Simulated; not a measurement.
# Which band structure is which?

GaP, GaAs and GaSb in one structure type (F4̄3m), each from a PBE calculation by the program. They differ in one element alone, P, As and Sb, which stand in one column of the periodic table. Each panel has its zero at its own valence-band top.

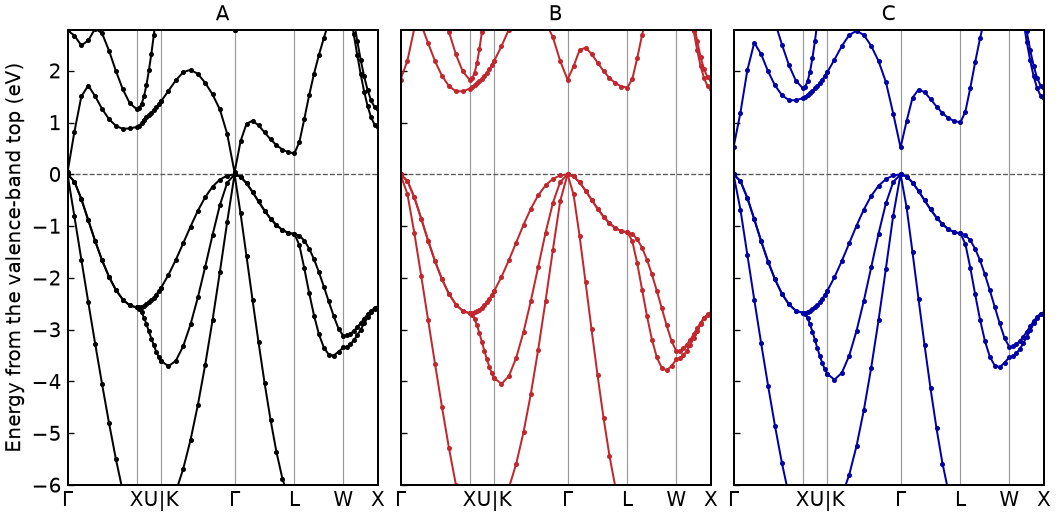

**Which panel shows which compound? The gap falls down the column in these runs.**

A is GaSb, B is GaP and C is GaAs.

| compound | a (Å) | gap on the path (eV) | kind | valence top | conduction bottom |
| --- | --- | --- | --- | --- | --- |
| GaP | 5.45 | 1.60 | indirect | Γ | between X and Γ (about 10 % of the way from X) |
| GaAs | 5.65 | 0.52 | direct | Γ | Γ |
| GaSb | 6.12 | 0.04 | direct | Γ | Γ |

GaP is indirect, GaAs is direct and GaSb is direct. Spin–orbit coupling is left out, which matters most for the heaviest of them.

Wall times of the underlying runs (SCF and bands, PBE, 2 atoms, cutoff 420 eV), all on 1 × NVIDIA H100 80GB HBM3 (shared by up to 6 runs) with 3 threads of AMD EPYC 7R13 (Zen 3), shared host:

| formula | k-mesh | wall time |
| --- | --- | --- |
| GaP | 8×8×8 | 13 s |
| GaAs | 8×8×8 | 11 s |
| GaSb | 6×6×6 | 7 s |
